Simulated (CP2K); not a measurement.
# CSeO (carbonyl selenide) at PBE0/TZV2P-MOLOPT-PBE0-GTH (core potential)

Aim: the vertical ionisation energy of CSeO (carbonyl selenide) at PBE0/TZV2P-MOLOPT-PBE0-GTH (core potential), from 2 runs. 

The calculation is run with CP2K 2026.2.

3 further runs of the same task are left out: 3 that didn't finish.

**Measured values to compare with.**

NIST CCCBDB quotes, for the gas: dipole moment 0.75 D.

The runs below are set against these values where they give the same quantity.

## 1. The system as given

The species is CSeO (3 atoms), meant as a singlet with charge 0. As SMILES, `O=C=[Se]`. Geometry: relaxed at PBE0-D4/def2-TZVP.

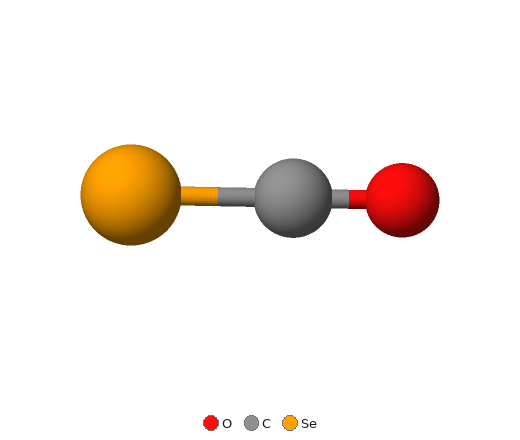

The structure, seen from a chosen angle (oxygen red, carbon grey, selenium orange).

## 2. A single-point energy at PBE0/TZV2P-MOLOPT-PBE0-GTH (core potential)

File molecule.inp:

```
&GLOBAL
  PROJECT molecule
  RUN_TYPE ENERGY
  PRINT_LEVEL MEDIUM
&END
&FORCE_EVAL
  METHOD QUICKSTEP
  &DFT
    BASIS_SET_FILE_NAME BASIS_MOLOPT_UZH
    BASIS_SET_FILE_NAME BASIS_ADMM_UZH
    POTENTIAL_FILE_NAME POTENTIAL_UZH
    CHARGE 0
    MULTIPLICITY 1
    # Quickstep
    &QS
      METHOD GPW
      EPS_DEFAULT 1.0E-10
    &END
    # plane-wave cutoff in Ry
    &MGRID
      CUTOFF 400
      REL_CUTOFF 50
      NGRIDS 4
    &END
    # cluster boundary conditions
    &POISSON
      PERIODIC NONE
      POISSON_SOLVER MULTIPOLE
    &END
    # SCF settings
    &SCF
      SCF_GUESS ATOMIC
      EPS_SCF 1.0E-06
      MAX_SCF 50
      &OT ON
        MINIMIZER DIIS
        PRECONDITIONER FULL_ALL
      &END
      &OUTER_SCF
        EPS_SCF 1.0E-06
        MAX_SCF 5
      &END
    &END
    # exchange and correlation
    &XC
      &XC_FUNCTIONAL
        &PBE
          SCALE_X 0.75
          SCALE_C 1.0
        &END
      &END
      # exact exchange
      &HF
        FRACTION 0.25
        &SCREENING
          EPS_SCHWARZ 1.0E-09
          SCREEN_ON_INITIAL_P F
        &END
        &INTERACTION_POTENTIAL
          POTENTIAL_TYPE COULOMB
        &END
        &MEMORY
          MAX_MEMORY 1050
        &END
      &END
    &END
    &AUXILIARY_DENSITY_MATRIX_METHOD
      ADMM_TYPE ADMMS
      EXCH_CORRECTION_FUNC PBEX
    &END
    # extra output
    &PRINT
      &MOMENTS
        PERIODIC F
        REFERENCE COM
        MAX_MOMENT 1
      &END
      &MO_CUBES
        NLUMO 3
        NHOMO -1
        WRITE_CUBE F
      &END
      &HIRSHFELD OFF
      &END
    &END
  &END
  &SUBSYS
    # box in angstrom
    &CELL
      ABC [angstrom] 8.8 9.1 7.7
      PERIODIC NONE
    &END
    &COORD
      O     -0.819960     0.994920    -0.346520
      C     -0.114120     0.138480    -0.048230
      Se     0.934090    -1.133390     0.394750
    &END
    &TOPOLOGY
      &CENTER_COORDINATES
      &END
    &END
    &KIND O
      BASIS_SET ORB TZV2P-MOLOPT-PBE0-GTH-q6
      BASIS_SET AUX_FIT admm-tzp-q6
      POTENTIAL GTH-PBE0-q6
    &END
    &KIND C
      BASIS_SET ORB TZV2P-MOLOPT-PBE0-GTH-q4
      BASIS_SET AUX_FIT admm-tzp-q4
      POTENTIAL GTH-PBE0-q4
    &END
    &KIND Se
      BASIS_SET ORB TZV2P-MOLOPT-PBE0-GTH-q6
      BASIS_SET AUX_FIT admm-tzp-q6
      POTENTIAL GTH-PBE0-q6
    &END
  &END
&END
```

Launch:

```console
$ OMP_NUM_THREADS=1 cp2k.psmp -i molecule.inp -o molecule.out
```

Standard output (excerpt; [...] marks lines left out):

```text
CP2K| version string:                                       CP2K version 2026.2
[...]
 GLOBAL| Method name                                                        CP2K
[...]
 GLOBAL| Run type                                                         ENERGY
[...]
 DFT| Spin restricted Kohn-Sham (RKS) calculation                            RKS
 DFT| Multiplicity                                                             1
[...]
 DFT| Charge                                                                   0
[...]
 FUNCTIONAL| PBE:
 QS| Method:                                                                 GPW
[...]
 QS| Density cutoff [a.u.]:                                                200.0
[...]
 QS| Relative density cutoff [a.u.]:                                        25.0
[...]
                             - Atoms:                                          3
[...]
                             - Spherical basis functions:                     87
[...]
 Number of electrons:                                                         16
[...]
     1 OT DIIS     0.15E+00    2.3     0.14819159       -29.2586239104 -2.93E+01
[...]
    31 OT DIIS     0.15E+00    1.5     0.00000081       -31.1289569976 -1.46E-10
  *** SCF run converged in    31 steps ***
[...]
  Overlap energy of the core charge distribution:               0.00000344507619
  Self energy of the core charge distribution:                -74.59411072090987
  Core Hamiltonian energy:                                     20.18987109133521
  Hartree energy:                                              30.42951857330939
  Exchange-correlation energy:                                 -5.52995397429001
  Hartree-Fock Exchange energy:                                -1.62428541209457
  Total energy:                                               -31.12895699757366
[...]
                     Mulliken Population Analysis
 #  Atom  Element  Kind  Atomic population                           Net charge
       1     O        1          6.012118                             -0.012118
       2     C        2          3.754061                              0.245939
       3     Se       3          6.233822                             -0.233822
 # Total charge                             16.000000                 -0.000000
[...]
  Dipole moment [Debye]
    X=  0.4656116E+00 Y= -0.5680331E+00 Z=  0.1960662E+00  Total=      0.7601959
[...]
 WARNING : did not converge in ot_eigensolver
 number of iterations          299  exceeded maximum
 current gradient / target gradient   9.2380685869935194E-005  /    1.0000000000000001E-005
[...]
 HOMO - LUMO gap [eV] :    7.026871
 ENERGY| Total FORCE_EVAL ( QS ) energy [hartree]            -31.128956997573656
[...]
```

Run time: 48 s. Hardware: 1 thread of Arm Neoverse V1, shared host; peak memory 0.66 GiB.

## 3. The doublet cation, same level

File mol.inp:

```
&GLOBAL
    PROJECT mol
    RUN_TYPE ENERGY
    PRINT_LEVEL MEDIUM
&END

&FORCE_EVAL
    METHOD Quickstep
    &DFT
        BASIS_SET_FILE_NAME BASIS_MOLOPT_UZH
        BASIS_SET_FILE_NAME BASIS_ADMM_UZH
        POTENTIAL_FILE_NAME POTENTIAL_UZH
        CHARGE 1
        MULTIPLICITY 2
        UNRESTRICTED_KOHN_SHAM T
        &QS
            METHOD GPW
            EPS_DEFAULT 1.0E-10
        &END
        &MGRID
            CUTOFF 400
            REL_CUTOFF 50
            NGRIDS 4
        &END
        &POISSON
            PERIODIC NONE
            POISSON_SOLVER MULTIPOLE
        &END
        ! SCF settings
        &SCF
            SCF_GUESS ATOMIC
            EPS_SCF 1.0E-06
            MAX_SCF 40
            &OT ON
                MINIMIZER CG
                PRECONDITIONER FULL_SINGLE_INVERSE
                LINESEARCH 3PNT
            &END
            &OUTER_SCF
                EPS_SCF 1.0E-06
                MAX_SCF 10
            &END
        &END
        ! functional
        &XC
            &XC_FUNCTIONAL
                &PBE
                    SCALE_X 0.75
                    SCALE_C 1.0
                &END
            &END
            ! exact exchange
            &HF
                FRACTION 0.25
                &SCREENING
                    EPS_SCHWARZ 1.0E-09
                    SCREEN_ON_INITIAL_P F
                &END
                &INTERACTION_POTENTIAL
                    POTENTIAL_TYPE COULOMB
                &END
                &MEMORY
                    MAX_MEMORY 1050
                &END
            &END
        &END
        &AUXILIARY_DENSITY_MATRIX_METHOD
            ADMM_TYPE ADMMS
            EXCH_CORRECTION_FUNC PBEX
        &END
        &PRINT
            &MOMENTS
                PERIODIC F
                REFERENCE COM
                MAX_MOMENT 1
            &END
            &MO_CUBES
                NLUMO 1
                NHOMO -1
                WRITE_CUBE F
            &END
            &HIRSHFELD OFF
            &END
        &END
    &END
    &SUBSYS
        &CELL
            ABC [angstrom] 8.8 9.1 7.7
            PERIODIC NONE
        &END
        &COORD
            SCALED T
            O    0.40033807   0.61694011   0.45186558
            C    0.48054716   0.52282582   0.49060455
            Se   0.59966193   0.38305989   0.54813442
        &END
        &KIND O
            BASIS_SET ORB TZV2P-MOLOPT-PBE0-GTH-q6
            BASIS_SET AUX_FIT admm-tzp-q6
            POTENTIAL GTH-PBE0-q6
        &END
        &KIND C
            BASIS_SET ORB TZV2P-MOLOPT-PBE0-GTH-q4
            BASIS_SET AUX_FIT admm-tzp-q4
            POTENTIAL GTH-PBE0-q4
        &END
        &KIND Se
            BASIS_SET ORB TZV2P-MOLOPT-PBE0-GTH-q6
            BASIS_SET AUX_FIT admm-tzp-q6
            POTENTIAL GTH-PBE0-q6
        &END
    &END
&END
```

Launch:

```console
$ OMP_NUM_THREADS=1 cp2k.psmp -i mol.inp -o mol.out
```

Standard output (excerpt; [...] marks lines left out):

```text
CP2K| version string:                                       CP2K version 2026.2
[...]
 GLOBAL| Method name                                                        CP2K
[...]
 GLOBAL| Run type                                                         ENERGY
[...]
 DFT| Spin unrestricted (spin-polarized) Kohn-Sham calculation               UKS
 DFT| Multiplicity                                                             2
[...]
 DFT| Charge                                                                   1
[...]
 FUNCTIONAL| PBE:
 QS| Method:                                                                 GPW
[...]
 QS| Density cutoff [a.u.]:                                                200.0
[...]
 QS| Relative density cutoff [a.u.]:                                        25.0
[...]
                             - Atoms:                                          3
[...]
                             - Spherical basis functions:                     87
[...]
 Number of electrons:                                                          8
[...]
     1 OT CG       0.64E-01    4.6     0.09864392       -28.9033940355 -2.89E+01
[...]
    35 OT CG       0.18E+00    3.9     0.00000066       -30.7448968271 -2.23E-10
  *** SCF run converged in    35 steps ***
[...]
  Overlap energy of the core charge distribution:               0.00000344507408
  Self energy of the core charge distribution:                -74.59411072090987
  Core Hamiltonian energy:                                     19.85693575558606
  Hartree energy:                                              30.83618771599957
  Exchange-correlation energy:                                 -5.28717110459626
  Hartree-Fock Exchange energy:                                -1.55674191823216
  Total energy:                                               -30.74489682707857
[...]
                     Mulliken Population Analysis
 #  Atom  Element  Kind  Atomic population (alpha,beta) Net charge  Spin moment
       1     O        1         2.997700     2.796659     0.205641     0.201041
       2     C        2         1.793913     1.857012     0.349075    -0.063100
       3     Se       3         3.208387     2.346329     0.445284     0.862058
 # Total charge and spin        8.000000     7.000000     1.000000     1.000000
[...]
 HOMO - LUMO gap [eV] :    2.573364
 ENERGY| Total FORCE_EVAL ( QS ) energy [hartree]            -30.744896827078566
[...]
```

Wall time 18 min (1 thread of Arm Neoverse V1, shared host); peak memory 0.86 GiB.

## 4. Results

At PBE0/TZV2P-MOLOPT-PBE0-GTH (core potential):

```
                                          quantity         value
                        singlet CSeO: total energy  -31.12896 Eh
                       singlet CSeO: dipole moment        0.76 D
                         singlet CSeO: HOMO energy      -7.98 eV
                         singlet CSeO: LUMO energy      -0.95 eV
                       singlet CSeO: HOMO–LUMO gap       7.03 eV
                      doublet cation: total energy  -30.74490 Eh
doublet cation: HOMO energy (highest over α and β)     -15.44 eV
 doublet cation: LUMO energy (lowest over α and β)     -12.87 eV
                              doublet cation: ⟨S²⟩         0.761
vertical ionisation energy (to the doublet cation)     10.451 eV
```

Removing an electron at fixed nuclei costs 10.45 eV (241 kcal/mol). −ε(HOMO) before ionisation, 7.98 eV, is 2.47 eV below this ionisation energy. At PBE0/TZV2P-MOLOPT-PBE0-GTH: The measured dipole moment is 0.75 D (NIST CCCBDB); the computed value is 0.01 D (1.4 %) too high.
